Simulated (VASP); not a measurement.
**Gd2CCl2: the band gap up a ladder of functionals**

Aim: the band gap of Gd2CCl2 at many levels of theory on one cell, with the cost of each. The levels: LDA, PBEsol, r2SCAN, TB-mBJ, AM05, SCAN, HSE06, B3LYP, HSE03, PBEsol + SOC and TB-mBJ + SOC. The start is a cell from a database of measured crystal structures.

Program: VASP 6.6.1. Level of theory: PBEsol, DFT+U (Gd f 6 eV), spin-polarised from a ferromagnetic start; plane waves and PAW (Gd, C, Cl), in the first sound run; inputs show where later runs differ. Results are calculated unless marked as measured.

### 1. Starting point

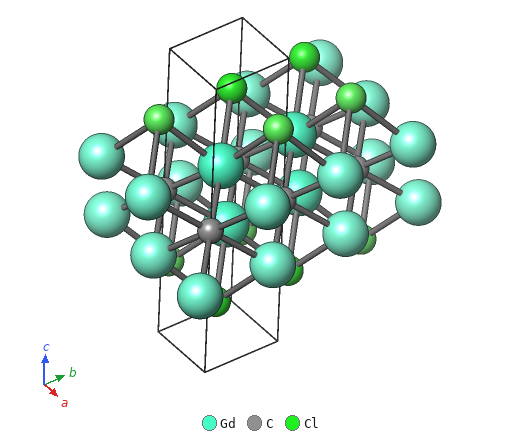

The starting structure, seen slightly off an axis (gadolinium teal, carbon grey, chlorine green). 1×2×1 cells are drawn. Some periodic images of atoms are drawn too.

Structure file:

```cif
data_structure
_symmetry_space_group_name_H-M 'P 1'
_symmetry_Int_Tables_number 1
_cell_length_a 3.7633
_cell_length_b 3.7633
_cell_length_c 9.4593
_cell_angle_alpha 90.000
_cell_angle_beta 90.000
_cell_angle_gamma 120.000
_cell_volume 116.02
loop_
_atom_site_label
_atom_site_type_symbol
_atom_site_fract_x
_atom_site_fract_y
_atom_site_fract_z
_atom_site_occupancy
Gd1 Gd 0.33333 0.66667 0.35475 1
Gd2 Gd 0.66667 0.33333 0.64525 1
C3 C 0.00000 0.00000 0.50000 1
Cl4 Cl 0.33333 0.66667 0.83430 1
Cl5 Cl 0.66667 0.33333 0.16570 1
```

### 2. Magnetic order: ferromagnetic

The properties of a magnet depend on its order, so a few collinear patterns are compared first on the cell as listed, beginning with all moments parallel. PBEsol restores the gradient expansion of exchange and is tuned for the cells of solids. A Hubbard U penalises fractional filling of the localised shell, which semilocal functionals favour.

Input file INCAR:

```
SYSTEM = Gd2CCl2
PREC = Accurate
ENCUT = 520
EDIFF = 1E-06
NELM = 150
ISMEAR = -1
SIGMA = 0.05
LREAL = .FALSE.
ALGO = Normal
GGA = PS
NBANDS = 44
ISPIN = 2
MAGMOM = 7 7 0 0 0
LDAU = .TRUE.
LDAUTYPE = 2
LDAUL = 3 -1 -1
LDAUU = 6 0 0
LDAUJ = 0 0 0
LDAUPRINT = 1
LASPH = .TRUE.
LMAXMIX = 6
AMIX = 0.2
BMIX = 1E-04
AMIX_MAG = 0.8
BMIX_MAG = 1E-04
LORBIT = 11
LWAVE = .FALSE.
LCHARG = .FALSE.
KPAR = 8
ISIF = 2
```

Input file POSCAR:

```
Gd2CCl2
1.0
    3.7633000000      0.0000000000      0.0000000000
   -1.8816500000      3.2591134021      0.0000000000
    0.0000000000      0.0000000000      9.4593000000
Gd C Cl
2 1 2
Direct
    0.3333333333      0.6666666667      0.3547500000
    0.6666666667      0.3333333333      0.6452500000
    0.0000000000      0.0000000000      0.5000000000
    0.3333333333      0.6666666667      0.8343000000
    0.6666666667      0.3333333333      0.1657000000
```

Input file KPOINTS:

```
Automatic mesh
0
Gamma
7 7 3
0 0 0
```

The projector-augmented-wave data sets are Gd, C and Cl (PBE family, release 64).

On the command line:

```bash
$ mpirun -np 8 vasp_std
```

Numbers of over 12 decimals in the logs are rounded to 6 here.

Output:

```text
[banner, memory and clock lines left out]
running    8 mpi-ranks, on    1 nodes
 distrk:  each k-point on    1 cores,    8 groups
 distr:  one band on    1 cores,    1 groups

 POSCAR found type information on POSCAR GdC Cl
 POSCAR found :  3 types and       5 ions
|                                                                             |
|           W    W    AA    RRRRR   N    N  II  N    N   GGGG   !!!           |
|           W    W   A  A   R    R  NN   N  II  NN   N  G    G  !!!           |
|           W    W  A    A  R    R  N N  N  II  N N  N  G       !!!           |
|           W WW W  AAAAAA  RRRRR   N  N N  II  N  N N  G  GGG   !            |
|           WW  WW  A    A  R   R   N   NN  II  N   NN  G    G                |
|           W    W  A    A  R    R  N    N  II  N    N   GGGG   !!!           |
|                                                                             |
|     For optimal performance we recommend to set                             |
|       NCORE = 2 up to number-of-cores-per-socket                            |
|     NCORE specifies how many cores store one orbital (NPAR=cpu/NCORE).      |
|     This setting can greatly improve the performance of VASP for DFT.       |
|     The default, NCORE=1 might be grossly inefficient on modern             |
|     multi-core architectures or massively parallel machines. Do your        |
|     Unfortunately you need to use the default for GW and RPA                |
|     calculations (for HF NCORE is supported but not extensively tested      |
|     yet).                                                                   |
|                                                                             |

|                                                                             |
|               ----> ADVICE to this user running VASP <----                  |
|                                                                             |
|     You enforced a specific xc type in the INCAR file but a different       |
|     [... a line on the potential file left out ...]
|     I HOPE YOU KNOW WHAT YOU ARE DOING!                                     |
|                                                                             |

 LDA part: xc-table for (Slater+PW92), standard interpolation
 POSCAR, INCAR and KPOINTS ok, starting setup
 FFT: planning ... GRIDC
 FFT: planning ... GRID_SOFT
 FFT: planning ... GRID
 WAVECAR not read
 entering main loop
       N       E                     dE             d eps       ncg     rms          rms(c)
DAV:   1     0.488113768493E+03    0.48811E+03   -0.18821E+04  5364   0.593E+03
DAV:   2     0.103103655568E+03   -0.38501E+03   -0.32308E+03  5280   0.659E+02
DAV:   3    -0.174700020884E+02   -0.12057E+03   -0.11269E+03  5384   0.231E+02
DAV:   4    -0.337243580366E+02   -0.16254E+02   -0.16047E+02  6456   0.807E+01
DAV:   5    -0.367210581799E+02   -0.29967E+01   -0.29866E+01  6984   0.310E+01    0.632E+01
DAV:   6    -0.429500440115E+02   -0.62290E+01   -0.16502E+01  6288   0.117E+02    0.709E+01
DAV:   7    -0.439284839772E+02   -0.97844E+00   -0.77629E+00  6112   0.137E+01    0.602E+01
DAV:   8    -0.442968443558E+02   -0.36836E+00   -0.56698E-01  6904   0.102E+01    0.480E+01
DAV:   9    -0.443775268257E+02   -0.80682E-01   -0.42465E-01  6168   0.922E+00    0.295E+01
DAV:  10    -0.444125391193E+02   -0.35012E-01   -0.28270E-01  6768   0.301E+00    0.620E+00
DAV:  11    -0.444069753095E+02    0.55638E-02   -0.32459E-02  6360   0.136E+00    0.468E+00
DAV:  12    -0.444010641055E+02    0.59112E-02   -0.14587E-02  6568   0.637E-01    0.356E+00
DAV:  13    -0.443985914721E+02    0.24726E-02   -0.99977E-03  6120   0.433E-01    0.159E+00
DAV:  14    -0.443981425410E+02    0.44893E-03   -0.24240E-03  6512   0.436E-01    0.132E+00
DAV:  15    -0.443981066465E+02    0.35895E-04   -0.54672E-04  6600   0.127E-01    0.101E+00
DAV:  16    -0.443980414466E+02    0.65200E-04   -0.76476E-04  5712   0.115E-01    0.649E-01
DAV:  17    -0.443980165566E+02    0.24890E-04   -0.29294E-04  6264   0.105E-01    0.122E-01
DAV:  18    -0.443980099383E+02    0.66183E-05   -0.47445E-05  5328   0.368E-02    0.669E-02
DAV:  19    -0.443980095914E+02    0.34690E-06   -0.19459E-05  4776   0.233E-02    0.103E-01
DAV:  20    -0.443980088190E+02    0.77243E-06   -0.19272E-06  3360   0.129E-02
   1 F= -.44398009E+02 E0= -.44397786E+02  d E =-.446608E-03  mag=    14.0007
```

Elapsed: 44 s, on 8 MPI ranks of Intel Xeon 6975P-C (Granite Rapids), shared host; peak memory 2.9 GiB.

Lines that name or quote the potential files are left out of all logs, and their timing lines are given in words.

(Continued in part 2 of 11.)

[Lines on the potential files, build, host, timing and source positions are cut from VASP's logs without a mark.]

[Logs are printed without paths, hosts, clocks, repeated set-up lines and the standing remarks that a program may print on its own settings, such as how far it seeks lower states.]

[Hosts, paths, dates, database ids (printed as entryN), source tags and the programs' standing remarks are cut or masked in the printed files.]

[A measured line is paired with the nearest computed mode of its activity, which favours agreement.]

[In band tables of VASP the shares of atoms and orbitals are scaled to a sum of 1 inside the atoms' spheres.]
